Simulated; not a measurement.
Single-point calculation, with input and output: YRu$_{2}$Si$_{2}$

- system: YRu$_{2}$Si$_{2}$ (5 atoms in the cell)
- method: DFT, PBE, plane waves, PAW, no spin polarisation

The structure derives from an entry of the Crystallography Open Database. Figures and captions count atoms from 1; the log counts them from 0 in places.

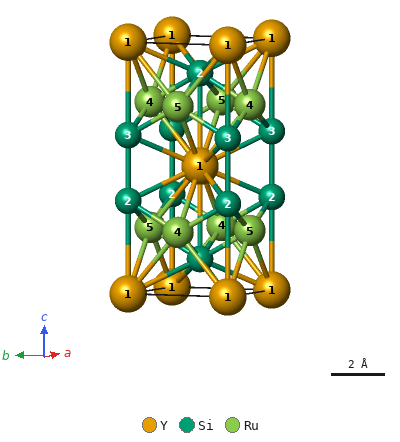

The input geometry (ball-and-stick view of the cell 2 times as large as that of the calculation, set on its symmetry axes, seen at an oblique angle; atoms are numbered from 1 in the order of the input).

## Input
```yaml
crystal:
  lattice:
    - [-2.0757165143, 2.0757165143, 4.8087775933]
    - [2.0757165143, -2.0757165143, 4.8087775933]
    - [2.0757165143, 2.0757165143, -4.8087775933]
  atoms:
    - { symbol: "Y", position: [0.0, 0.0, 0.0] }
    - { symbol: Si, position: [0.3693542764, 0.3693542764, 0.0] }
    - { symbol: Si, position: [0.6306457236, 0.6306457236, 0.0] }
    - { symbol: Ru, position: [0.75, 0.25, 0.5] }
    - { symbol: Ru, position: [0.25, 0.75, 0.5] }
basis:
  ecutwfc: 240.0
kpoints:
  mp_grid: { grid: [12, 12, 12] }
  band_path:
    path:
      - [[0.0, 0.0, 0.0], [0.0, 0.0, 0.5], [0.25, 0.25, 0.25], [0.0, 0.5, 0.0], [0.0, 0.0, 0.0], [0.5, 0.5, -0.5], [0.29658077, 0.70341923, -0.29658077]]
      - [[-0.29658077, 0.29658077, 0.29658077], [0.0, 0.0, 0.0]]
      - [[0.0, 0.0, 0.5], [-0.09316155, 0.09316155, 0.5]]
      - [[0.5, 0.5, -0.09316155], [0.5, 0.5, -0.5]]
    npoints: 14
hamiltonian:
  xc: pbe
scf:
  occupations: { method: fermi_dirac, width: 0.15 }
  n_extra_bands: 12
output:
  forces: true
  stress: true
  eigenvalues: true
  populations: true
  dos: { projected: true, de: 0.02, nscf_kmesh: { grid: [18, 18, 18] } }
  bader: true
```

Machine: 1 thread of Intel Xeon @ 2.90GHz (Ice Lake), 192 GiB of memory available, shared host.

Command:
```bash
dft run input.yaml --threads 1 --pin off --max-ram 2560MiB --backend cpu --events-out ev --progress --plain --runs-dir out
```

## What the program printed
```
Warning: basis.ecutwfc = 240 eV is below the records' recommended 420 eV, and the density's cutoff is lower with it unless basis.ecutrho_ratio is high enough to keep the records' density cutoff: compare with a run at a higher cutoff
scf.n_extra_bands = 12 over 26 filled bands (N_el = 51.0): the run solves 38 bands
Engine: dft, x86_64-unknown-linux-gnu
Pseudopotentials: kind: paw
Pseudopotential: Y, paw, valence charge 11, recommended cutoff 420 eV (normal), Y.paw
Pseudopotential: Si, paw, valence charge 4, recommended cutoff 420 eV (normal), Si.paw
Pseudopotential: Ru, paw, valence charge 16, recommended cutoff 420 eV (normal), Ru.paw
Functional definition: PBE
  parameter kappa = 0.804
  parameter beta = 0.06672455060314922
  exchange = pbe_x(kappa = kappa, mu = beta*pi^2/3)
  correlation = pbe_c(beta = beta)
Crystal: 5 atoms, lattice volume = 82.876 Å³
Basis set: ecut = 240 eV, 697 PW (Γ), exchange–correlation on 60×60×60 points (8 copies of the dense FFT grid, shifted against one another)
Bands: 38, of which v1, the nominal top of the filled ones, is band 26 counted from 1 (25 counted from 0)
Symmetry: 16 space group operations
Space group: I4/mmm (ITA 139), of the structure as read, at distance tolerance 4.4e-5 Å
k-points: 163 of 1728
Non-local potential: Y, projectors of the file, l = 0: 3, l = 1: 2, l = 2: 2, l = 3: 1
Non-local potential: Si, projectors of the file, l = 0: 2, l = 1: 2, l = 2: 2
Non-local potential: Ru, projectors of the file, l = 0: 3, l = 1: 2, l = 2: 2, l = 3: 1
PAW form: soft (Blöchl's): semilocal exchange-correlation on the pseudo side does not see the compensation charge
PAW one-centre angular grid: Y, 590 points (default); XC on 64 Gauss nodes
PAW one-centre angular grid: Si, 110 points (default); XC on 64 Gauss nodes
PAW one-centre angular grid: Ru, 590 points (default); XC on 64 Gauss nodes
Initial density: superposition of atomic densities (neutral atoms: chi_scale 0, normalization atom), corrected by the library's trained network
Initial wavefunctions: pseudopotential atomic-orbital guess
Functional: x = pbe(κ = 0.804, μ = 0.2195149727645171), c = pbe(β = 0.06672455060314922)
SCF iter   1: F=—  HF=-16877.940775 eV  |F-HF|=—  |Δ(HF+E_count)|=         —  Δρ=3.52e-2  dr2=6.15e-1  ethr=1.77e-3  ⟨swp⟩=5.5  Hψ=24680  notcnv=0  defer=45
preconditioner: auto → Kerker (q_TF=auto, 2.516 Å⁻¹)  [metal: Δε(μ)=0.006 eV  Ē_g=11.460 eV  σ=0.150 eV  W_gap=0.01  n_scr=30 (ndim 8)  ℏωp=23.4 eV  f_vac=0.000  D(μ)=2.70/eV (n_scr^D=14)]
SCF iter   2: F=—  HF=-16877.825943 eV  |F-HF|=—  |Δ(HF+E_count)|=   1.15e-1  Δρ=1.60e-2  dr2=9.52e-2  ethr=1.21e-3  ⟨swp⟩=2.0  Hψ=8418  notcnv=0  defer=96
SCF iter   3: F=—  HF=-16877.811389 eV  |F-HF|=—  |Δ(HF+E_count)|=   1.46e-2  Δρ=2.52e-3  dr2=3.41e-3  ethr=1.87e-4  ⟨swp⟩=2.0  Hψ=10356  notcnv=0  defer=96
SCF iter   4: F=—  HF=-16877.811608 eV  |F-HF|=—  |Δ(HF+E_count)|=   2.19e-4  Δρ=3.16e-4  dr2=6.11e-5  ethr=6.68e-6  ⟨swp⟩=2.6  Hψ=9757  notcnv=0  defer=96
SCF iter   5: F=—  HF=-16877.811764 eV  |F-HF|=—  |Δ(HF+E_count)|=   1.56e-4  Δρ=5.86e-5  dr2=3.34e-6  ethr=1.20e-7  ⟨swp⟩=2.1  Hψ=9755  notcnv=0  defer=113
SCF iter   6: F=—  HF=-16877.811764 eV  |F-HF|=—  |Δ(HF+E_count)|=   1.84e-7  Δρ=1.10e-5  dr2=1.42e-7  ethr=6.55e-9  ⟨swp⟩=1.0  Hψ=5906  notcnv=0  defer=113
SCF iter   7: F=-16877.811764 eV  HF=-16877.811764 eV  |F-HF|=2.18e-10  |Δ(HF+E_count)|=   2.18e-9  Δρ=1.86e-6  dr2=3.04e-9  ethr=1.96e-10  ⟨swp⟩=7.7  Hψ=20399  notcnv=0
SCF 1 converged in 7 iterations: F = -16877.811764 eV  dr2 = 3.04e-9
  greatest PAW one-centre occupation: 1.018 electrons in one spin orbital (limit 2), on the Ru atom at site 4 (counted from 0), in its partial waves of l = 1
```

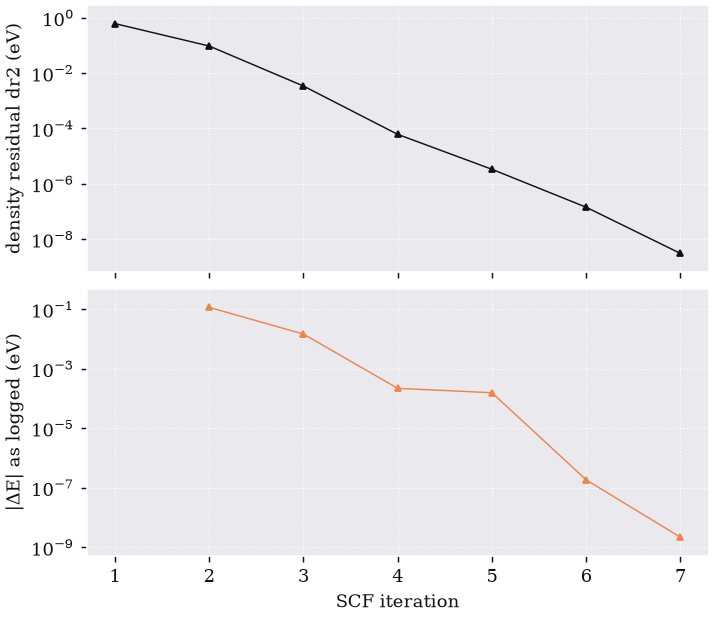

Convergence of the self-consistent field: density residual dr2 and size of the energy change against the SCF iteration. The residual falls at every step.

```
NSCF: frozen V_eff on 130 k-points
NSCF: frozen V_eff on 480 k-points
SCF converged after 7 iterations
Free energy (F): -16877.811764 eV
Harris-Foulkes:  -16877.811764 eV  (|F-HF|=2.18e-10)
Internal energy: -16877.620507 eV  (E = F + TS)
E sigma→0 (E₀):  -16877.716136 eV
Entropy (-TS):   -0.191257 eV (-38.251 meV/atom)
Fermi energy:    14.687241 eV
--- Per-component energies (eV) ---
  E_band       = -361.119264
  E_kinetic    = 1442.904709
  E_local      = -4595.192340  (includes V_loc(G=0)·N_el)
  E_nonlocal   = 765.217802
  E_hartree    = 1652.845396
  E_xc         = -674.174989
  E_vxc        = -783.369292  (∫ρ·V_xc dr)
  E_paw        = -10767.087518  (= ΣΔE_a)
  E_vpaw       = -496.367591  (= ΣTr[D̂ρ^β])
  E_aug_tail   = -0.003571  (compensation charges beyond the density's cutoff)
  E_ewald      = -4702.129997
  E_smearing   = -0.191257  (= −TS)
  E_closure    = -0.000000  (closes the sum)
  Σ components = -16877.811764   (vs F -16877.811764, Δ=0.00e0)
--- Forces (eV/Å), atoms counted from 1 ---
  atom   1  Y     -0.00000000     0.00000000    -0.00000000
  atom   2  Si     0.00000000    -0.00000000     0.00001390
  atom   3  Si    -0.00000000    -0.00000000    -0.00001390
  atom   4  Ru     0.00000000     0.00000000     0.00000000
  atom   5  Ru     0.00000000     0.00000000     0.00000000
  max |Σ_I F_I| component: 4.25e-17 eV/Å
--- Stress (GPa, compression-positive) ---
       -0.002606      -0.000000       0.000000
       -0.000000      -0.002606       0.000000
        0.000000       0.000000       0.007014
  P = ⅓ Tr σ = 0.0006 GPa (0.006 kbar)
--- Band table (eV; the first three rows and the last of 163) ---
  k-point 0: bands = ["-57.9539", "-57.9144", "-27.8982", "-27.8982", "-27.7574", "-27.7169", "-27.7169", "-27.6566", "-27.5629", "-7.7438", "-7.7438", "-7.6615", "4.3602", "7.3712", "9.1151", "10.7820", "10.7820", "10.8614", "12.6437", "13.0549", "13.0549", "13.9392", "14.1444", "14.3919", "14.3919", "14.4754", "14.7234", "16.1527", "17.7113", "17.9365", "17.9365", "18.8269", "19.5962", "20.8507", "20.8507", "21.0310", "22.6191", "23.8327"]
  k-point 1: bands = ["-57.9524", "-57.9159", "-27.8906", "-27.8580", "-27.7609", "-27.7124", "-27.6966", "-27.6577", "-27.6278", "-7.7475", "-7.7467", "-7.6649", "4.4785", "7.4329", "9.2310", "10.5273", "10.8283", "11.0575", "12.2934", "12.8052", "13.4606", "13.7256", "14.1501", "14.2947", "14.3464", "14.3558", "14.6964", "16.3004", "16.7996", "18.1428", "18.2401", "19.5306", "20.0189", "20.3342", "20.5278", "21.7519", "23.1244", "23.1342"]
  k-point 2: bands = ["-57.9486", "-57.9193", "-27.8950", "-27.8206", "-27.7843", "-27.7237", "-27.7003", "-27.6639", "-27.6329", "-7.7636", "-7.7589", "-7.6643", "4.8033", "7.5634", "9.4693", "10.2340", "11.0400", "11.3287", "11.9062", "12.0485", "13.5829", "13.8568", "14.0047", "14.0136", "14.0228", "14.2532", "14.6346", "16.1474", "16.4913", "18.3533", "18.6789", "19.6687", "19.9448", "20.4585", "21.3015", "22.1111", "22.5223", "22.8869"]
  k-point 162: bands = ["-57.9540", "-57.9135", "-27.8586", "-27.8586", "-27.8422", "-27.6963", "-27.6963", "-27.6406", "-27.5771", "-7.7374", "-7.7374", "-7.6874", "5.4900", "5.8921", "9.2682", "10.7872", "10.7872", "10.9528", "11.9537", "12.3737", "12.4766", "12.4766", "14.6821", "15.1049", "15.1049", "15.9005", "16.2389", "17.2308", "17.2561", "18.3984", "18.6944", "18.6944", "19.5792", "20.7329", "20.7329", "21.0788", "21.0788", "21.4876"]
--- Löwdin populations: 5 sites ---
  site symbol       q [e]
     0      Y     10.4305
     1     Si      4.0691
     2     Si      4.0691
     3     Ru     16.0489
     4     Ru     16.0489
  spilling = 0.006538 (of n_electrons = 51.000000)
--- Bader charges: 5 sites ---
  site symbol  charge [e]  shift [e]
     0      Y      1.7565     0.0000
     1     Si     -0.2243     0.0036
     2     Si     -0.2243     0.0036
     3     Ru     -0.6540     0.0036
     4     Ru     -0.6539     0.0036
  estimated error of the sums over rays = 7.7e-4 e
```

## File bader_charges.tsv
```
# site	symbol	x_ang	y_ang	z_ang	partial_charge_e	electrons	volume_ang3	relative_density_drop	shared_charge_e	partial_wave_shift_e
# quadrature_error_electrons = 7.7e-4
0	Y	0.0000	0.0000	0.0000	1.75646	37.24354	14.85	-	1.75646	0.00000
1	Si	0.0000	0.0000	3.5523	-0.22430	14.22430	15.76	-	-0.22430	0.00355
2	Si	0.0000	0.0000	6.0653	-0.22431	14.22431	15.76	-	-0.22431	0.00355
3	Ru	0.0000	2.0757	2.4044	-0.65395	44.65395	18.25	-	-0.65395	0.00355
4	Ru	2.0757	0.0000	2.4044	-0.65389	44.65389	18.25	-	-0.65389	0.00355
```

## Results in brief

| quantity | value |
| --- | --- |
| outcome | converged |
| space group (tolerance 0.01 Å) | I4/mmm (139) |
| electrons treated | 51 |
| free energy | −16877.8118 eV |
| Fermi energy | 14.687 eV |
| gap on the k-point mesh | none (metallic) |
| pressure | 0.00 GPa |
| largest force (length of the vector) | under 0.001 eV/Å |
| wall time | 90 s |
| peak memory | 0.67 GiB |

These settings are looser than, or depart from, a standard set-up, so the numbers are not reference values for this system. Results for this metal are sensitive to the k-point mesh. Warnings of the run: the cutoff is below the recommended one.
